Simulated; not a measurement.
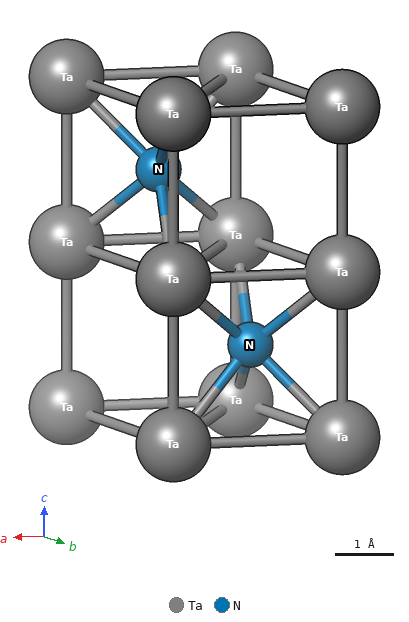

The structure as given in the input (ball-and-stick view of the cell of the calculation, seen at an oblique angle). An atom can appear more than once, as a periodic image. Near neighbours in the periodic cell (some may lie outside the picture): Ta has 6 N at 2.28 Å and 8 Ta at 2.98 to 3.00 Å; N has 6 Ta at 2.28 Å.

Geometry relaxation, with input and output: TaN (part 1 of 2)

- system: TaN (P6₃/mmc, 4 atoms in the cell)
- method: DFT BLYP, scalar-relativistic, plane waves, PAW, spin-polarised

The structure derives from an entry of the Crystallography Open Database. It belongs to a series of runs on one base structure; here: volume × 1.02.

Input file
```yaml
crystal:
  lattice:
    - [2.9776761316, 0.0, 0.0]
    - [-1.4888380658, 2.5787431742, 0.0]
    - [0.0, 0.0, 5.997912554]
  atoms:
    - { symbol: Ta, position: [0.0, 0.0, 0.0], spin: 0.05 }
    - { symbol: Ta, position: [0.0, 0.0, 0.5], spin: 0.05 }
    - { symbol: "N", position: [0.3333333333, 0.6666666667, 0.25] }
    - { symbol: "N", position: [0.6666666667, 0.3333333333, 0.75] }
basis:
  ecutwfc: 420
  ecutrho_ratio: 4
kpoints:
  mp_grid: { grid: [8, 8, 6] }
hamiltonian:
  xc: blyp
scf:
  occupations: { method: gaussian, width: 0.05 }
output:
  forces: true
  stress: true
  eigenvalues: true
  populations: true
magnetization:
  spin_polarized: true
relax:
  f_tol: 0.01
  max_steps: 40
  cell: { stress_tol: 0.1, fix: [volume] }
```

Command:
```bash
dft run input.yaml --threads 4 --pin off --max-ram 8192MiB --backend cpu --events-out ev --progress --plain --runs-dir out
```

Log
```
Engine: dft, aarch64-unknown-linux-gnu
Pseudopotentials: kind: paw
Pseudopotential: Ta, paw, valence charge 13, recommended cutoff 420 eV (normal), Ta.paw
Pseudopotential: N, paw, valence charge 5, recommended cutoff 420 eV (normal), N.paw
Functional definition: BLYP
  parameter beta = 0.0042
  parameter a = 0.04918
  parameter b = 0.132
  parameter c = 0.2533
  parameter d = 0.349
  exchange = b88_x(beta = beta)
  correlation = lyp_c(a = a, b = b, c = c, d = d)
Crystal: 4 atoms, lattice volume = 46.056 Å³
Basis set: ecut = 420 eV, 861 PW (Γ), exchange–correlation on 40×40×90 points (8 copies of the dense FFT grid, shifted against one another)
Bands: 23, of which v1, the nominal top of the filled ones, is band 18 counted from 1 (17 counted from 0)
Symmetry: 24 space group operations
Space group: P63/mmc (ITA 194), of the structure as read, at distance tolerance 3.6e-5 Å
Magnetic group: BNS 194.263 (UNI 1493), of the structure as read, at distance tolerance 3.6e-5 Å
k-points: 40 of 384
Non-local potential: Ta, projectors of the file, l = 0: 3, l = 1: 2, l = 2: 2, l = 3: 1
Non-local potential: N, projectors of the file, l = 0: 2, l = 1: 2, l = 2: 1
PAW form: soft (Blöchl's): semilocal exchange-correlation on the pseudo side does not see the compensation charge
PAW frozen core: Ta, regenerated for the run's functional, and the local potential with it (the file was generated under x = pbe(κ = 0.804, μ = 0.2195149727645171), c = pbe(β = 0.06672455060314922))
PAW frozen core: N, regenerated for the run's functional, and the local potential with it (the file was generated under x = pbe(κ = 0.804, μ = 0.2195149727645171), c = pbe(β = 0.06672455060314922))
PAW one-centre angular grid: Ta, 590 points (default); XC on 64 Gauss nodes
PAW one-centre angular grid: N, 110 points (default); XC on 64 Gauss nodes
Initial density: superposition of atomic densities (chi_scale 0.1, normalization cell, long waves kept (reshape's long-wave potential 0.00 eV rms))
Starting moments: Σ|m| = 0.1 μB on 2 of 4 sites
Initial wavefunctions: pseudopotential atomic-orbital guess
Functional: x = b88, c = lyp
SCF iter   1: F=—  HF=-20686.719468 eV  |F-HF|=—  |Δ(HF+E_count)|=         —  Δρ=2.63e-2 (↑2.63e-2 ↓2.61e-2)  dr2=1.29e0  dr2_m=5.02e-4  M=0.019 μB ∫|m|=0.028 μB  β_m=0.30  ethr=3.10e-3  ⟨swp⟩=5.8  Hψ=8114  notcnv=0
Mixer restart at iter 1: flushing history
preconditioner: auto → none  [insulator: Δε(μ)=0.087 eV  Ē_g=9.678 eV  σ=0.050 eV  W_gap=0.75  n_scr=10 (ndim 8)  ℏωp=24.5 eV  f_vac=0.000  D(μ)=1.02/eV (n_scr^D=2)  ε∞_Penn≈7.4]
SCF iter   2: F=—  HF=-20686.317855 eV  |F-HF|=—  |Δ(HF+E_count)|=   4.02e-1  Δρ=1.47e-2 (↑1.46e-2 ↓1.47e-2)  dr2=1.79e-1  dr2_m=1.86e-4  M=0.027 μB ∫|m|=0.033 μB  β_m=0.32  ethr=3.10e-3  ⟨swp⟩=2.1  Hψ=3245  notcnv=0  defer=67
preconditioner: auto → Kerker (q_TF=auto, 2.619 Å⁻¹)  [metal: Δε(μ)=0.037 eV  Ē_g=9.372 eV  σ=0.050 eV  W_gap=0.39  n_scr=10 (ndim 8)  ℏωp=24.5 eV  f_vac=0.000  D(μ)=1.68/eV (n_scr^D=10)]
spin=Collinear: Kerker preconditioning applied to the charge; magnetization (m = ρ↑ − ρ↓) channel mixes plain (no charge-response kernel on spin).
SCF iter   3: F=—  HF=-20686.412807 eV  |F-HF|=—  |Δ(HF+E_count)|=         —  Δρ=1.06e-2 (↑1.04e-2 ↓1.06e-2)  dr2=9.86e-2  dr2_m=2.41e-4  M=0.006 μB ∫|m|=0.011 μB  β_m=0.32  ethr=4.96e-4  ⟨swp⟩=1.4  Hψ=1875  notcnv=0  defer=71
Mixer restart at iter 3: flushing history
SCF iter   4: F=—  HF=-20686.456903 eV  |F-HF|=—  |Δ(HF+E_count)|=   4.41e-2  Δρ=7.90e-3 (↑7.80e-3 ↓7.90e-3)  dr2=6.03e-2  dr2_m=1.21e-4  M=0.005 μB ∫|m|=0.009 μB  β_m=0.66  ethr=2.74e-4  ⟨swp⟩=1.0  Hψ=1840  notcnv=0  defer=71
SCF iter   5: F=—  HF=-20686.498464 eV  |F-HF|=—  |Δ(HF+E_count)|=   4.16e-2  Δρ=1.34e-3 (↑1.34e-3 ↓1.30e-3)  dr2=3.50e-3  dr2_m=6.97e-7  M=0.000 μB ∫|m|=0.001 μB  β_m=0.83  ethr=1.67e-4  ⟨swp⟩=2.0  Hψ=2811  notcnv=0  defer=71
SCF iter   6: F=—  HF=-20686.499512 eV  |F-HF|=—  |Δ(HF+E_count)|=   1.05e-3  Δρ=6.05e-4 (↑5.90e-4 ↓6.05e-4)  dr2=8.20e-4  dr2_m=8.75e-8  M=0.000 μB ∫|m|=0.000 μB  β_m=0.90  ethr=9.72e-6  ⟨swp⟩=2.0  Hψ=2622  notcnv=0  defer=71
SCF iter   7: F=—  HF=-20686.499532 eV  |F-HF|=—  |Δ(HF+E_count)|=   2.02e-5  Δρ=1.64e-4 (↑1.64e-4 ↓1.62e-4)  dr2=4.70e-5  dr2_m=2.19e-8  M=-0.000 μB ∫|m|=0.000 μB  β_m=0.95  ethr=2.28e-6  ⟨swp⟩=2.7  Hψ=2635  notcnv=0  defer=71
SCF iter   8: F=—  HF=-20686.499536 eV  |F-HF|=—  |Δ(HF+E_count)|=   3.88e-6  Δρ=2.44e-5 (↑2.44e-5 ↓2.31e-5)  dr2=8.60e-7  dr2_m=1.82e-9  M=-0.000 μB ∫|m|=0.000 μB  β_m=0.98  ethr=1.31e-7  ⟨swp⟩=2.0  Hψ=2484  notcnv=0  defer=71
SCF iter   9: F=—  HF=-20686.499537 eV  |F-HF|=—  |Δ(HF+E_count)|=   4.00e-7  Δρ=3.05e-6 (↑2.76e-6 ↓3.05e-6)  dr2=1.22e-8  dr2_m=6.32e-11  M=-0.000 μB ∫|m|=0.000 μB  β_m=0.99  ethr=2.39e-9  ⟨swp⟩=2.0  Hψ=2623  notcnv=0  defer=71
SCF iter  10: F=-20686.499537 eV  HF=-20686.499537 eV  |F-HF|=2.55e-11  |Δ(HF+E_count)|=   6.76e-9  Δρ=4.86e-7 (↑4.86e-7 ↓4.80e-7)  dr2=4.06e-10  dr2_m=1.08e-12  M=-0.000 μB ∫|m|=0.000 μB  ethr=3.38e-11  ⟨swp⟩=6.8  Hψ=7178  notcnv=0
WARN: the starting moments were not kept: the SCF closed with an absolute magnetisation of 1.8e-6 μB, where they sum to 0.1 μB in size (2 sites). That is at most 0.1 of that sum. Measured as dr2_m measures the in/out step, that magnetisation stands 3.7e-13 eV from none, at or under the dr2_threshold of 1.0e-7 eV: it is no larger than a step whose dr2_m would equal this threshold. The system may hold no moment; this SCF shows only that its start led to no more than that. To try another start: raise the starting moments (crystal.atoms[].spin, magnetization.per_species, magnetization.initial_magnetization, or on a non-collinear deck that types none of these the spinor_matrix: blocks that start its atoms; where the total moment is fixed, keep their sum and leave initial_magnetization as it is; typed ones take the place of any that the run laid by itself, positive ones on a crystal's lanthanoids without a Hubbard term where scf.initial_density.shell_occupations: [] is typed) or, if the notice of its spin-set hold's release reads "site moments contracting" or "site moments show no strong build", lengthen the hold (scf.mixing.spin_hold: { on: { confirm: 4 } }). Each may lead to a state that holds a moment. A second SCF, from the converged charge density, with the starting moments and any scf.initial_density.shell_occupations laid on it anew, would have followed, and was not run: the deck does not ask for one (magnetization.retry_lost_moments is false, the default). To let it run, set magnetization.retry_lost_moments: true and run the deck again, where that key's refused combinations let it; where memory then withholds it, that run's warning says so.
SCF 1 converged in 10 iterations: F = -20686.499537 eV  dr2 = 4.06e-10
  greatest PAW one-centre occupation: 1.000 electrons in one spin orbital (limit 2), on the Ta atom at site 1 (counted from 0), in its partial waves of l = 0
relax step   1: F+E_penalty+E_count = -20686.49953668 eV  Δ(F+E_penalty+E_count) = +0.000e0 eV  max|allowed force component| = 2.452e-16 eV/Å  Δτ_max = 0.0000 Å  P = -5.800 GPa  Ω = 46.056 Å³  fix = [volume]  reactions: volume -5.800 GPa  (10 SCF iters, dr2 threshold 1.00e-7 eV, accepted)
Basis set: ecut = 420 eV, 859 PW (Γ), exchange–correlation on 40×40×90 points (8 copies of the dense FFT grid, shifted against one another)
Initial density: handed on by an earlier stage of this run
Starting moments: Σ|m| = 0.1 μB on 2 of 4 sites; this step starts from the density that it was given
Initial wavefunctions: those handed on with the density
iter 1 solved again at ethr=6.36e-7 eV; its pass at ethr=3.10e-3 eV (dr2=2.29e-4 eV) is discarded
SCF iter   1: F=—  HF=-20686.498916 eV  |F-HF|=—  |Δ(HF+E_count)|=         —  Δρ=4.10e-4 (↑4.01e-4 ↓4.10e-4)  dr2=3.48e-4  dr2_m=1.50e-8  M=-0.000 μB ∫|m|=0.000 μB  β_m=0.65  ethr=6.36e-7  ⟨swp⟩=2.7  Hψ=11224  notcnv=0
preconditioner: auto → none  [metal: Δε(μ)=0.039 eV  Ē_g=9.241 eV  σ=0.050 eV  W_gap=0.39  n_scr=4 (ndim 8)  ℏωp=24.5 eV  f_vac=0.000  D(μ)=1.65/eV (n_scr^D=10)]
SCF iter   2: F=—  HF=-20686.498869 eV  |F-HF|=—  |Δ(HF+E_count)|=   4.73e-5  Δρ=1.86e-4 (↑1.86e-4 ↓1.86e-4)  dr2=6.54e-5  dr2_m=3.29e-9  M=-0.000 μB ∫|m|=0.000 μB  β_m=0.44  ethr=6.36e-7  ⟨swp⟩=2.1  Hψ=3086  notcnv=0
SCF iter   3: F=—  HF=-20686.498885 eV  |F-HF|=—  |Δ(HF+E_count)|=   1.59e-5  Δρ=7.00e-5 (↑6.84e-5 ↓7.00e-5)  dr2=6.42e-6  dr2_m=1.77e-9  M=-0.000 μB ∫|m|=0.000 μB  β_m=0.41  ethr=1.82e-7  ⟨swp⟩=2.0  Hψ=2624  notcnv=0
SCF iter   4: F=—  HF=-20686.498886 eV  |F-HF|=—  |Δ(HF+E_count)|=   9.28e-7  Δρ=3.10e-5 (↑2.99e-5 ↓3.10e-5)  dr2=8.09e-7  dr2_m=7.20e-10  M=-0.000 μB ∫|m|=0.000 μB  β_m=0.65  ethr=1.78e-8  ⟨swp⟩=2.0  Hψ=2265  notcnv=0
SCF iter   5: F=—  HF=-20686.498887 eV  |F-HF|=—  |Δ(HF+E_count)|=   1.30e-6  Δρ=5.71e-6 (↑5.47e-6 ↓5.71e-6)  dr2=2.26e-8  dr2_m=5.63e-11  M=-0.000 μB ∫|m|=0.000 μB  β_m=0.72  ethr=2.25e-9  ⟨swp⟩=2.1  Hψ=2544  notcnv=0
SCF iter   6: F=-20686.498887 eV  HF=-20686.498887 eV  |F-HF|=3.46e-10  |Δ(HF+E_count)|=   7.70e-8  Δρ=8.28e-7 (↑7.77e-7 ↓8.28e-7)  dr2=4.92e-10  dr2_m=3.84e-12  M=-0.000 μB ∫|m|=0.000 μB  ethr=6.28e-11  ⟨swp⟩=2.0  Hψ=5483  notcnv=0
the search or the solves at the SCF's close seem to have found levels that the self-consistency loop had missed (the run counts 2). By its estimate they hold under 1e-12 electrons; where the run keeps them, the occupations were computed again with them
the starting moments were not kept: the SCF closed with an absolute magnetisation of 3.0e-6 μB, where they sum to 0.1 μB in size (2 sites). That is at most 0.1 of that sum. Measured as dr2_m measures the in/out step, that magnetisation stands 9.0e-13 eV from none, at or under the dr2_threshold of 4.0e-7 eV: it is no larger than a step whose dr2_m would equal this threshold.
SCF 2 converged in 6 iterations: F = -20686.498887 eV  dr2 = 4.92e-10
relax step   2: F+E_penalty+E_count = -20686.49888720 eV  Δ(F+E_penalty+E_count) = +6.495e-4 eV  max|allowed force component| = 1.758e-16 eV/Å  Δτ_max = 0.0000 Å  P = -5.659 GPa  Ω = 46.056 Å³  energy of the carried Pulay correction = -7.146e-6 eV  fix = [volume]  (6 SCF iters, dr2 threshold 4.00e-7 eV, rejected (line search))
iter 1 solved again at ethr=3.39e-7 eV; its pass at ethr=3.10e-3 eV (dr2=1.22e-4 eV) is discarded
```

Run time: the BLYP fixed-volume relaxation behind this (4 atoms in its input) took 6.4 s (wall time) on 4 threads of Arm Neoverse V1, with a peak memory of 0.4 GiB. The host was shared, and the program was a development build.
